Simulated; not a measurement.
# Run report: SnO, geometry relaxation (part 1 of 2)

SnO (P4/nmm, 4 atoms in the cell), computed with DFT PBE+D3(BJ), scalar-relativistic, plane waves, PAW, no spin polarisation.

The structure derives from an entry of the Crystallography Open Database. It belongs to a series of runs on one base structure; here: relaxed at 11 GPa. Figures and captions count atoms from 1; the log counts them from 0 in places.

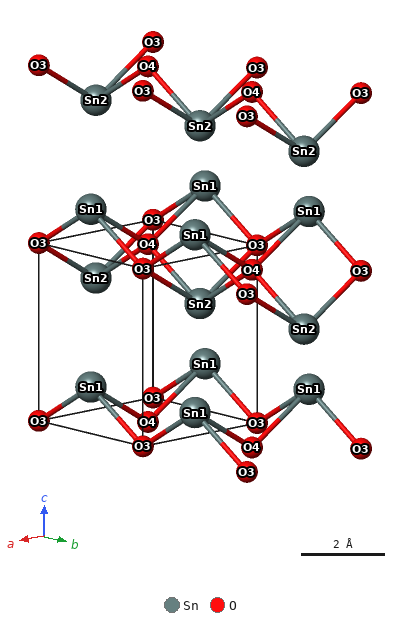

The structure as given in the input (ball-and-stick view of the cell of the calculation, repeated 1 × 2 × 2, seen at an oblique angle; atoms are numbered from 1 in the order of the input). Near neighbours in the crystal (not all of them lie inside the picture): Sn has 4 O at 2.21 Å; O has 4 Sn at 2.21 Å.

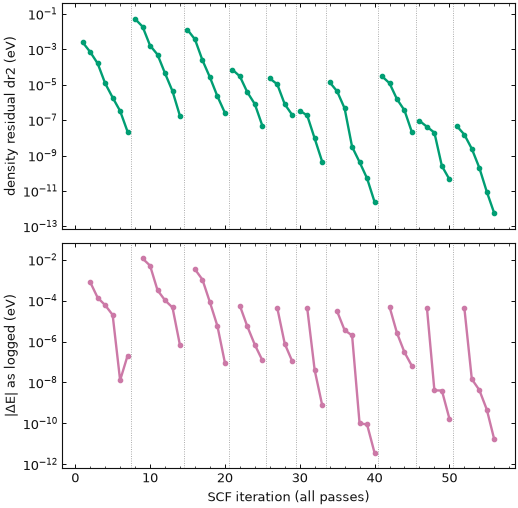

Convergence of the self-consistent field: density residual dr2 and size of the energy change against the SCF iteration. The dotted lines part the SCF passes of the relaxation: geometry steps, rejected trials and re-solves on a re-selected basis. The 10 passes take 4 to 7 iterations each, 56 in all.

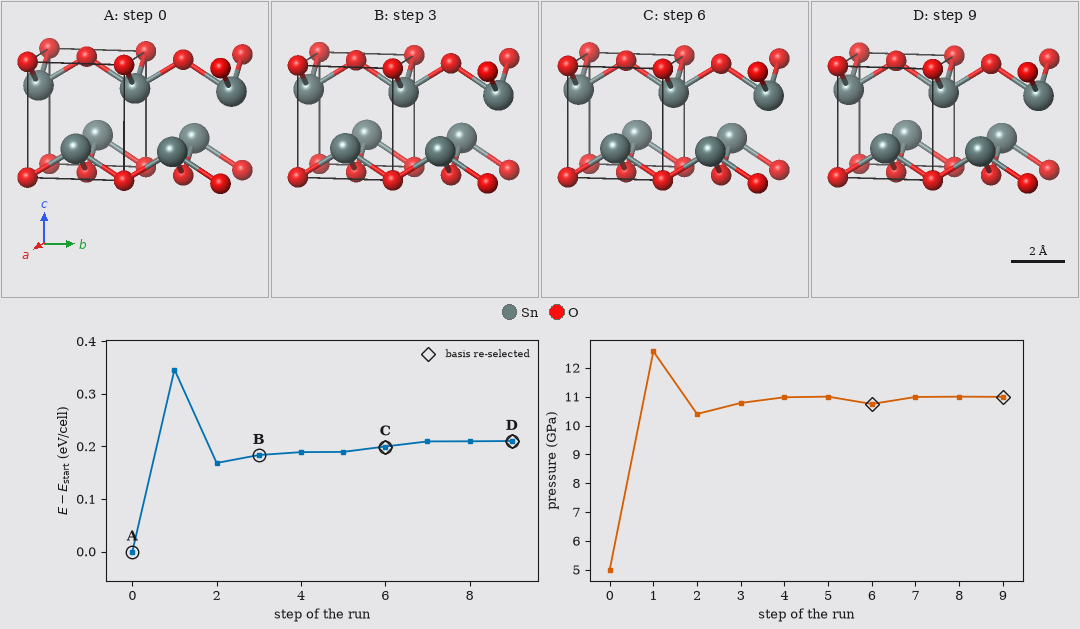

Frames of the relaxation (ball-and-stick view of the cell of the calculation, repeated 1 × 2 × 1, seen slightly off an axis) above the curves, on which the letters mark them (the first geometry is step 0 here and step 1 in the log).

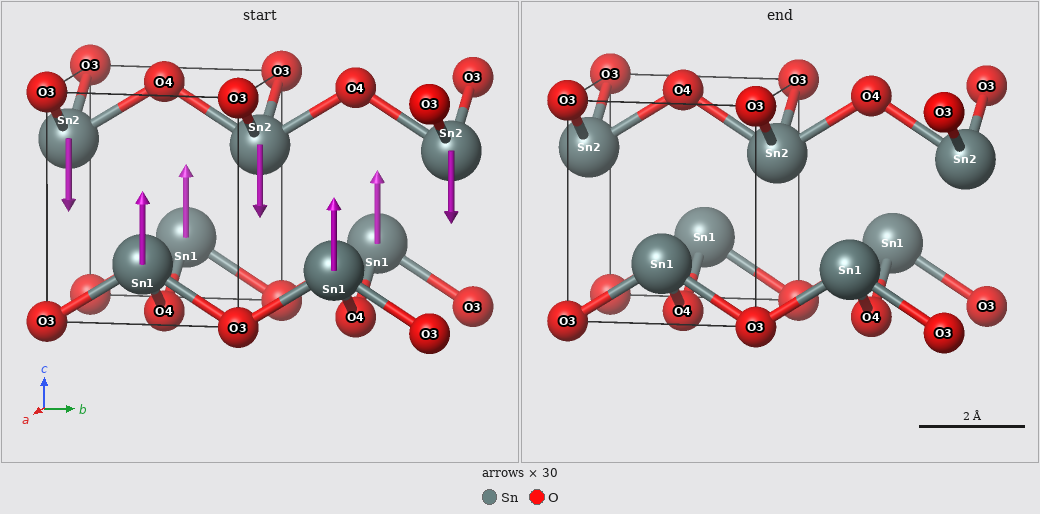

Before (left) and after (right) the relaxation, at one scale (ball-and-stick view of the cell of the calculation, repeated 1 × 2 × 1, seen slightly off an axis). The pink arrows give the displacements (without the part carried along by the change of the cell), magnified 30 times. The largest moves relative to the cell, 0.047 Å, are those of Sn1 and Sn2. O stays in place. Cell: a = b 3.764 → 3.703 Å (−1.6 %), c 4.446 → 4.277 Å (−3.8 %). Volume −6.9 %. Distances before and after: Sn1–O3 2.213 → 2.189 Å. The space group stays P4/nmm (No. 129). After 7 geometry steps the energy has risen by 0.210 eV per cell of the calculation. With the target pressure of 11 GPa, the enthalpy E + pV changes by −88.3 meV per cell of the calculation. The pressure goes from 5.00 to 10.99 GPa. The basis was re-selected once at an unchanged geometry, which shifts the energy a little without any move. The energy change given includes the shifts at the re-selections in mid-walk, which come without any move. A last SCF at the same geometry on a re-selected plane-wave basis shifts the energy by +0.6 meV per cell of the calculation. (Atoms are counted from 1 in the order of the input.)

The input and output of the run follow.

### The input
```yaml
crystal:
  lattice:
    - [3.7641487828, 0.0, 0.0]
    - [0.0, 3.7641487828, 0.0]
    - [0.0, 0.0, 4.4456419126]
  atoms:
    - { symbol: Sn, position: [0.0, 0.5, 0.2620449287] }
    - { symbol: Sn, position: [0.5, 0.0, 0.7379550713] }
    - { symbol: O, position: [0.0, 0.0, 0.0] }
    - { symbol: O, position: [0.5, 0.5, 0.0] }
basis:
  ecutwfc: 420
kpoints:
  mp_grid: { grid: [12, 12, 10] }
hamiltonian:
  xc: pbe
  dispersion: d3bj
scf:
  occupations: { method: fermi_dirac, width: 0.15 }
output:
  forces: true
  stress: true
  eigenvalues: true
relax:
  adjacent_minimum: "off"
  f_tol: 0.001
  max_steps: 60
  cell: { stress_tol: 0.02, p_target: 11.0 }
```

Command:
```bash
dft run input.yaml --threads 1 --pin off --max-ram 3072MiB --backend cpu --events-out ev --progress --plain --runs-dir out
```

### What the program printed
```
Engine: dft, aarch64-unknown-linux-gnu
Pseudopotentials: kind: paw
Pseudopotential: Sn, paw, valence charge 14, recommended cutoff 420 eV (normal), Sn.paw
Pseudopotential: O, paw, valence charge 6, recommended cutoff 420 eV (normal), O.paw
Functional definition: PBE
  parameter kappa = 0.804
  parameter beta = 0.06672455060314922
  exchange = pbe_x(kappa = kappa, mu = beta*pi^2/3)
  correlation = pbe_c(beta = beta)
Crystal: 4 atoms, lattice volume = 62.989 Å³
Basis set: ecut = 420 eV, 1223 PW (Γ), exchange–correlation on 54×54×60 points (8 copies of the dense FFT grid, shifted against one another)
Bands: 24, of which v1, the nominal top of the filled ones, is band 20 counted from 1 (19 counted from 0)
Symmetry: 16 space group operations
Space group: P4/nmm (ITA 129), of the structure as read, at distance tolerance 4.0e-5 Å
k-points: 168 of 1440
Non-local potential: Sn, projectors of the file, l = 0: 2, l = 1: 2, l = 2: 2, l = 3: 2
Non-local potential: O, projectors of the file, l = 0: 2, l = 1: 2, l = 2: 1
PAW form: soft (Blöchl's): semilocal exchange-correlation on the pseudo side does not see the compensation charge
PAW one-centre angular grid: Sn, 590 points (default); XC on 64 Gauss nodes
PAW one-centre angular grid: O, 110 points (default); XC on 64 Gauss nodes
Initial density: superposition of atomic densities (neutral atoms: chi_scale 0, normalization atom), corrected by the library's trained network
Initial wavefunctions: pseudopotential atomic-orbital guess
Functional: x = pbe(κ = 0.804, μ = 0.2195149727645171), c = pbe(β = 0.06672455060314922)
SCF iter   1: F=—  HF=-13184.224746 eV  |F-HF|=—  |Δ(HF+E_count)|=         —  Δρ=3.37e-3  dr2=2.48e-3  ethr=1.77e-3  ⟨swp⟩=5.5  Hψ=17992  notcnv=0
preconditioner: auto → Kerker (q_TF=auto, 2.529 Å⁻¹)  [metal: Δε(μ)=0.061 eV  Ē_g=18.338 eV  σ=0.150 eV  W_gap=0.10  n_scr=18 (ndim 8)  ℏωp=29.6 eV  f_vac=0.001  D(μ)=0.33/eV (n_scr^D=0)]
SCF iter   2: F=—  HF=-13184.223940 eV  |F-HF|=—  |Δ(HF+E_count)|=   8.07e-4  Δρ=1.68e-3  dr2=7.14e-4  ethr=6.21e-6  ⟨swp⟩=2.1  Hψ=7926  notcnv=0
SCF iter   3: F=—  HF=-13184.224079 eV  |F-HF|=—  |Δ(HF+E_count)|=   1.39e-4  Δρ=7.07e-4  dr2=1.60e-4  ethr=1.79e-6  ⟨swp⟩=2.2  Hψ=7174  notcnv=0
SCF iter   4: F=—  HF=-13184.224139 eV  |F-HF|=—  |Δ(HF+E_count)|=   6.03e-5  Δρ=1.35e-4  dr2=1.21e-5  ethr=3.99e-7  ⟨swp⟩=3.0  Hψ=7586  notcnv=0
SCF iter   5: F=—  HF=-13184.224119 eV  |F-HF|=—  |Δ(HF+E_count)|=   2.01e-5  Δρ=4.52e-5  dr2=1.90e-6  ethr=3.04e-8  ⟨swp⟩=3.0  Hψ=7487  notcnv=0
SCF iter   6: F=—  HF=-13184.224119 eV  |F-HF|=—  |Δ(HF+E_count)|=   1.28e-8  Δρ=2.12e-5  dr2=3.32e-7  ethr=4.74e-9  ⟨swp⟩=2.0  Hψ=7330  notcnv=0
SCF iter   7: F=-13184.224119 eV  HF=-13184.224119 eV  |F-HF|=2.50e-8  |Δ(HF+E_count)|=   2.07e-7  Δρ=5.95e-6  dr2=2.22e-8  ethr=2.50e-10  ⟨swp⟩=5.9  Hψ=16946  notcnv=0
SCF 1 converged in 7 iterations: F = -13184.224119 eV  dr2 = 2.22e-8
  greatest PAW one-centre occupation: 0.993 electrons in one spin orbital (limit 2), on the Sn atom at site 1 (counted from 0), in its partial waves of l = 2
relax step   1: F+E_penalty+E_count = -13184.22411927 eV  Δ(F+E_penalty+E_count) = +0.000e0 eV  max|allowed force component| = 2.685e-6 eV/Å  Δτ_max = 0.0000 Å  P = +4.999 GPa  Ω = 62.989 Å³  (7 SCF iters, dr2 threshold 1.00e-7 eV, accepted)
Crystal: 4 atoms, lattice volume = 56.975 Å³
Basis set: ecut = 420 eV, 1119 PW (Γ), exchange–correlation on 54×54×60 points (8 copies of the dense FFT grid, shifted against one another)
Initial density: handed on by an earlier stage of this run
Initial wavefunctions: those handed on with the density
iter 1 solved again at ethr=1.25e-4 eV; its pass at ethr=3.10e-3 eV (dr2=5.01e-2 eV) is discarded
SCF iter   1: F=—  HF=-13183.895020 eV  |F-HF|=—  |Δ(HF+E_count)|=         —  Δρ=1.02e-2  dr2=5.23e-2  ethr=1.25e-4  ⟨swp⟩=1.9  Hψ=23233  notcnv=0
preconditioner: auto → Kerker (q_TF=auto, 2.572 Å⁻¹)  [metal: Δε(μ)=0.023 eV  Ē_g=18.601 eV  σ=0.150 eV  W_gap=0.04  n_scr=18 (ndim 8)  ℏωp=31.1 eV  f_vac=0.000  D(μ)=0.43/eV (n_scr^D=0)]
SCF iter   2: F=—  HF=-13183.883496 eV  |F-HF|=—  |Δ(HF+E_count)|=   1.15e-2  Δρ=5.57e-3  dr2=1.93e-2  ethr=1.25e-4  ⟨swp⟩=2.0  Hψ=6954  notcnv=0
SCF iter   3: F=—  HF=-13183.878333 eV  |F-HF|=—  |Δ(HF+E_count)|=   5.16e-3  Δρ=1.41e-3  dr2=1.65e-3  ethr=4.81e-5  ⟨swp⟩=2.6  Hψ=7459  notcnv=0
SCF iter   4: F=—  HF=-13183.878009 eV  |F-HF|=—  |Δ(HF+E_count)|=   3.24e-4  Δρ=7.12e-4  dr2=5.06e-4  ethr=4.12e-6  ⟨swp⟩=2.9  Hψ=7781  notcnv=0
SCF iter   5: F=—  HF=-13183.877905 eV  |F-HF|=—  |Δ(HF+E_count)|=   1.04e-4  Δρ=3.23e-4  dr2=4.46e-5  ethr=1.26e-6  ⟨swp⟩=2.1  Hψ=5225  notcnv=0
SCF iter   6: F=—  HF=-13183.877859 eV  |F-HF|=—  |Δ(HF+E_count)|=   4.63e-5  Δρ=7.44e-5  dr2=4.36e-6  ethr=1.12e-7  ⟨swp⟩=2.0  Hψ=5811  notcnv=0
SCF iter   7: F=-13183.877860 eV  HF=-13183.877860 eV  |F-HF|=1.66e-8  |Δ(HF+E_count)|=   6.57e-7  Δρ=1.56e-5  dr2=1.72e-7  ethr=1.00e-9  ⟨swp⟩=4.7  Hψ=21197  notcnv=0
SCF 2 converged in 7 iterations: F = -13183.877860 eV  dr2 = 1.72e-7
relax step   2: F+E_penalty+E_count = -13183.87785957 eV  Δ(F+E_penalty+E_count) = +3.463e-1 eV  max|allowed force component| = 6.522e-1 eV/Å  Δτ_max = 0.0963 Å  P = +12.572 GPa  Ω = 56.975 Å³  energy of the carried Pulay correction = +2.068e-2 eV  (7 SCF iters, dr2 threshold 4.00e-7 eV, accepted)
Crystal: 4 atoms, lattice volume = 59.139 Å³
Basis set: ecut = 420 eV, 1167 PW (Γ), exchange–correlation on 54×54×60 points (8 copies of the dense FFT grid, shifted against one another)
iter 1 solved again at ethr=3.14e-5 eV; its pass at ethr=3.10e-3 eV (dr2=1.26e-2 eV) is discarded
SCF iter   1: F=—  HF=-13184.060149 eV  |F-HF|=—  |Δ(HF+E_count)|=         —  Δρ=5.49e-3  dr2=1.28e-2  ethr=3.14e-5  ⟨swp⟩=2.0  Hψ=23493  notcnv=0
preconditioner: auto → Kerker (q_TF=auto, 2.556 Å⁻¹)  [metal: Δε(μ)=0.051 eV  Ē_g=18.620 eV  σ=0.150 eV  W_gap=0.08  n_scr=18 (ndim 8)  ℏωp=30.5 eV  f_vac=0.000  D(μ)=0.39/eV (n_scr^D=0)]
SCF iter   2: F=—  HF=-13184.056728 eV  |F-HF|=—  |Δ(HF+E_count)|=   3.42e-3  Δρ=2.81e-3  dr2=3.69e-3  ethr=3.14e-5  ⟨swp⟩=2.0  Hψ=6938  notcnv=0
SCF iter   3: F=—  HF=-13184.055655 eV  |F-HF|=—  |Δ(HF+E_count)|=   1.07e-3  Δρ=4.94e-4  dr2=2.46e-4  ethr=9.23e-6  ⟨swp⟩=2.0  Hψ=6117  notcnv=0
SCF iter   4: F=—  HF=-13184.055572 eV  |F-HF|=—  |Δ(HF+E_count)|=   8.37e-5  Δρ=1.88e-4  dr2=2.65e-5  ethr=6.16e-7  ⟨swp⟩=2.7  Hψ=7254  notcnv=0
SCF iter   5: F=—  HF=-13184.055566 eV  |F-HF|=—  |Δ(HF+E_count)|=   5.78e-6  Δρ=4.51e-5  dr2=2.26e-6  ethr=6.62e-8  ⟨swp⟩=2.3  Hψ=7405  notcnv=0
SCF iter   6: F=-13184.055566 eV  HF=-13184.055566 eV  |F-HF|=1.54e-7  |Δ(HF+E_count)|=   9.35e-8  Δρ=1.93e-5  dr2=2.62e-7  ethr=1.00e-9  ⟨swp⟩=7.3  Hψ=19928  notcnv=0
SCF 3 converged in 6 iterations: F = -13184.055566 eV  dr2 = 2.62e-7
  greatest PAW one-centre occupation: 0.994 electrons in one spin orbital (limit 2), on the Sn atom at site 1 (counted from 0), in its partial waves of l = 2
relax step   3: F+E_penalty+E_count = -13184.05556580 eV  Δ(F+E_penalty+E_count) = -1.777e-1 eV  max|allowed force component| = 3.501e-2 eV/Å  Δτ_max = 0.0521 Å  P = +10.400 GPa  Ω = 59.139 Å³  energy of the carried Pulay correction = +1.301e-2 eV  (6 SCF iters, dr2 threshold 4.00e-7 eV, accepted)
Crystal: 4 atoms, lattice volume = 58.896 Å³
Basis set: ecut = 420 eV, 1159 PW (Γ), exchange–correlation on 54×54×60 points (8 copies of the dense FFT grid, shifted against one another)
iter 1 solved again at ethr=1.89e-7 eV; its pass at ethr=3.10e-3 eV (dr2=7.57e-5 eV) is discarded
SCF iter   1: F=—  HF=-13184.040564 eV  |F-HF|=—  |Δ(HF+E_count)|=         —  Δρ=3.31e-4  dr2=7.19e-5  ethr=1.89e-7  ⟨swp⟩=3.0  Hψ=23346  notcnv=0
preconditioner: auto → Kerker (q_TF=auto, 2.558 Å⁻¹)  [metal: Δε(μ)=0.065 eV  Ē_g=18.597 eV  σ=0.150 eV  W_gap=0.11  n_scr=18 (ndim 8)  ℏωp=30.6 eV  f_vac=0.000  D(μ)=0.39/eV (n_scr^D=0)]
SCF iter   2: F=—  HF=-13184.040507 eV  |F-HF|=—  |Δ(HF+E_count)|=   5.67e-5  Δρ=1.86e-4  dr2=3.02e-5  ethr=1.80e-7  ⟨swp⟩=2.0  Hψ=6536  notcnv=0
SCF iter   3: F=—  HF=-13184.040502 eV  |F-HF|=—  |Δ(HF+E_count)|=   5.51e-6  Δρ=7.23e-5  dr2=3.80e-6  ethr=7.55e-8  ⟨swp⟩=2.4  Hψ=6993  notcnv=0
SCF iter   4: F=—  HF=-13184.040501 eV  |F-HF|=—  |Δ(HF+E_count)|=   6.97e-7  Δρ=2.81e-5  dr2=8.16e-7  ethr=9.49e-9  ⟨swp⟩=2.4  Hψ=6523  notcnv=0
SCF iter   5: F=-13184.040501 eV  HF=-13184.040501 eV  |F-HF|=3.73e-9  |Δ(HF+E_count)|=   1.23e-7  Δρ=1.06e-5  dr2=4.97e-8  ethr=1.00e-9  ⟨swp⟩=6.0  Hψ=17098  notcnv=0
SCF 4 converged in 5 iterations: F = -13184.040501 eV  dr2 = 4.97e-8
relax step   4: F+E_penalty+E_count = -13184.04050082 eV  Δ(F+E_penalty+E_count) = +1.506e-2 eV  max|allowed force component| = 3.457e-2 eV/Å  Δτ_max = 0.0031 Å  P = +10.783 GPa  Ω = 58.896 Å³  energy of the carried Pulay correction = +1.384e-2 eV  (5 SCF iters, dr2 threshold 4.00e-7 eV, accepted)
Crystal: 4 atoms, lattice volume = 58.808 Å³
iter 1 solved again at ethr=4.66e-8 eV; its pass at ethr=3.10e-3 eV (dr2=1.86e-5 eV) is discarded
SCF iter   1: F=—  HF=-13184.035004 eV  |F-HF|=—  |Δ(HF+E_count)|=         —  Δρ=2.82e-4  dr2=2.29e-5  ethr=4.66e-8  ⟨swp⟩=3.0  Hψ=23755  notcnv=0
preconditioner: auto → Kerker (q_TF=auto, 2.559 Å⁻¹)  [metal: Δε(μ)=0.065 eV  Ē_g=18.605 eV  σ=0.150 eV  W_gap=0.11  n_scr=18 (ndim 8)  ℏωp=30.6 eV  f_vac=0.000  D(μ)=0.39/eV (n_scr^D=0)]
SCF iter   2: F=—  HF=-13184.034960 eV  |F-HF|=—  |Δ(HF+E_count)|=   4.42e-5  Δρ=1.63e-4  dr2=1.07e-5  ethr=4.66e-8  ⟨swp⟩=1.0  Hψ=4032  notcnv=0
SCF iter   3: F=—  HF=-13184.034961 eV  |F-HF|=—  |Δ(HF+E_count)|=   7.82e-7  Δρ=3.40e-5  dr2=8.01e-7  ethr=2.68e-8  ⟨swp⟩=2.4  Hψ=5672  notcnv=0
SCF iter   4: F=-13184.034961 eV  HF=-13184.034961 eV  |F-HF|=1.39e-7  |Δ(HF+E_count)|=   1.09e-7  Δρ=1.70e-5  dr2=1.98e-7  ethr=1.00e-9  ⟨swp⟩=6.0  Hψ=17635  notcnv=0
SCF 5 converged in 4 iterations: F = -13184.034961 eV  dr2 = 1.98e-7
relax step   5: F+E_penalty+E_count = -13184.03496094 eV  Δ(F+E_penalty+E_count) = +5.540e-3 eV  max|allowed force component| = 1.655e-3 eV/Å  Δτ_max = 0.0001 Å  P = +10.980 GPa  Ω = 58.808 Å³  energy of the carried Pulay correction = +1.412e-2 eV  (4 SCF iters, dr2 threshold 4.00e-7 eV, accepted)
Crystal: 4 atoms, lattice volume = 58.801 Å³
iter 1 solved again at ethr=9.21e-10 eV; its pass at ethr=3.10e-3 eV (dr2=3.68e-7 eV) is discarded
SCF iter   1: F=—  HF=-13184.034574 eV  |F-HF|=—  |Δ(HF+E_count)|=         —  Δρ=1.99e-5  dr2=3.44e-7  ethr=9.21e-10  ⟨swp⟩=2.4  Hψ=22151  notcnv=0
preconditioner: auto → Kerker (q_TF=auto, 2.559 Å⁻¹)  [metal: Δε(μ)=0.066 eV  Ē_g=18.606 eV  σ=0.150 eV  W_gap=0.11  n_scr=18 (ndim 8)  ℏωp=30.6 eV  f_vac=0.000  D(μ)=0.39/eV (n_scr^D=0)]
SCF iter   2: F=—  HF=-13184.034530 eV  |F-HF|=—  |Δ(HF+E_count)|=   4.42e-5  Δρ=1.29e-5  dr2=1.87e-7  ethr=8.61e-10  ⟨swp⟩=1.0  Hψ=4032  notcnv=0
SCF iter   3: F=—  HF=-13184.034530 eV  |F-HF|=—  |Δ(HF+E_count)|=   4.01e-8  Δρ=3.98e-6  dr2=9.29e-9  ethr=4.66e-10  ⟨swp⟩=3.0  Hψ=7488  notcnv=0
SCF iter   4: F=-13184.034530 eV  HF=-13184.034530 eV  |F-HF|=1.02e-10  |Δ(HF+E_count)|=  7.89e-10  Δρ=8.33e-7  dr2=4.58e-10  ethr=4.06e-12  ⟨swp⟩=5.2  Hψ=15913  notcnv=0
SCF 6 converged in 4 iterations: F = -13184.034530 eV  dr2 = 4.58e-10
```

Cost: the PBE+D3(BJ) cell relaxation behind this (4 atoms in its input) took 2.5 min of wall time on one thread of Arm Neoverse V1, with a peak memory of 0.48 GiB. The host was shared, and the program was a development build.
